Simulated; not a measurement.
Single-point calculation of C2H6Zn

- system: C2H6Zn
- method: RKS B97M-V/def2-TZVPP

The geometry comes from this level: PBE0-D4/def2-TZVP.

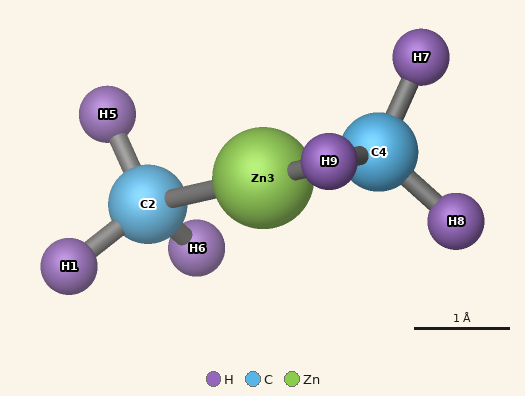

Fig. 1: The structure (ball-and-stick view, seen at a tilt; atoms are numbered from 1 in the order of the input). Sticks mark near contacts. Bond lengths as drawn: C–H 1.09 Å and C–Zn 1.94 Å.

Input file:
```yaml
crystal:
  periodic: [false, false, false]
  atoms:
    - {symbol: H, position_ang: [0.719473, 0.790935, -0.743225]}
    - {symbol: C, position_ang: [0.418640, -0.260228, -0.742389]}
    - {symbol: Zn, position_ang: [-0.717842, -0.662131, 0.780824]}
    - {symbol: C, position_ang: [-1.854281, -1.063495, 2.304212]}
    - {symbol: H, position_ang: [1.327918, -0.867204, -0.727051]}
    - {symbol: H, position_ang: [-0.099373, -0.459491, -1.684409]}
    - {symbol: H, position_ang: [-1.701184, -2.088972, 2.651170]}
    - {symbol: H, position_ang: [-2.911316, -0.952628, 2.047651]}
    - {symbol: H, position_ang: [-1.642378, -0.393093, 3.141543]}
basis:
  gaussian: {orbitals: def2-TZVPP}
hamiltonian: {xc: {name: B97M-V}}
```

Run on 4 CPU threads, shared host.

Launched with:
```bash
dft run in.yaml --threads 4 --pin off --events-out ev --progress --plain --max-ram 66560MiB --backend cpu
```

Output:
```
Functional definition: B97M-V
  name "B97M-V"
  cite "Mardirossian & Head-Gordon, J. Chem. Phys. 142, 074111 (2015) doi:10.1063/1.4907719"
  cite "Becke, J. Chem. Phys. 107, 8554 (1997) doi:10.1063/1.475007"
  cite "Vydrov & Van Voorhis, J. Chem. Phys. 133, 244103 (2010) doi:10.1063/1.3521275"
  # Of w^i u^j: cxij and so on, Table III.
  parameter cx00 = 1.000
  parameter cx01 = 1.308
  parameter cx02 = 1.901
  parameter cx10 = 0.416
  parameter cx11 = 3.070
  parameter css00 = 1.000
  parameter css02 = -1.855
  parameter css10 = -5.668
  parameter css32 = -20.497
  parameter css42 = -20.364
  parameter cos00 = 1.000
  parameter cos01 = 1.573
  parameter cos03 = -6.298
  parameter cos10 = 2.535
  parameter cos32 = -6.427
  parameter b = 6.0
  parameter c = 0.01
  gx(w, u) = cx00 + cx01*u + cx02*u^2 + (cx10 + cx11*u)*w
  gss(w, u) = css00 + css02*u^2 + css10*w + (css32*w^3 + css42*w^4)*u^2
  gos(w, u) = cos00 + cos01*u + cos03*u^3 + cos10*w + cos32*w^3*u^2
  exchange = spin_sum(e_x_unif_s*gx(b97_w, b97_u_x))
  correlation = spin_sum(e_c_pw_mod_same_spin*gss(b97_w, b97_u_same))
      + integral(e_c_pw_mod_opposite_spin*gos(b97_w_opposite, b97_u_opposite)) + vv10(b, c)
1213 factors; their error is unknown
mean field evaluation 1: about -50566.7542 eV, gradient 8.8e1 eV
mean field evaluation 2: about -50546.7025 eV, gradient 1.4e2 eV
mean field evaluation 4: about -50582.7229 eV, gradient 1.1e1 eV
mean field evaluation 8: about -50582.8928 eV, gradient 2.3e-2 eV
mean field evaluation 16: about -50582.8688 eV, gradient 2.9e-4 eV
mean field -50582.86877273 eV, -1858.8861410978 hartree, gradient 5.8e-5 eV, S^2 0.000000; 0 other end points of the search recorded, 0 dependent functions left out
reference -50582.86883518 eV, -1858.8861433929 hartree; 24, 24 occupied and 186, 186 virtual orbitals, 1213 factors
Total energy: -50582.86883518 eV, -1858.8861433929 hartree
```

Key numbers:

| quantity | value |
| --- | --- |
| outcome | converged |
| total energy | −50582.8688 eV |
| SCF solution under orbital rotations | stable |
| wall time | 4.9 s (CPU time 16 s) |
| peak memory | 0.6 GiB |

Hardware used: 4 threads of AMD EPYC 7R13. The machine was shared with other jobs. The program was a development build.
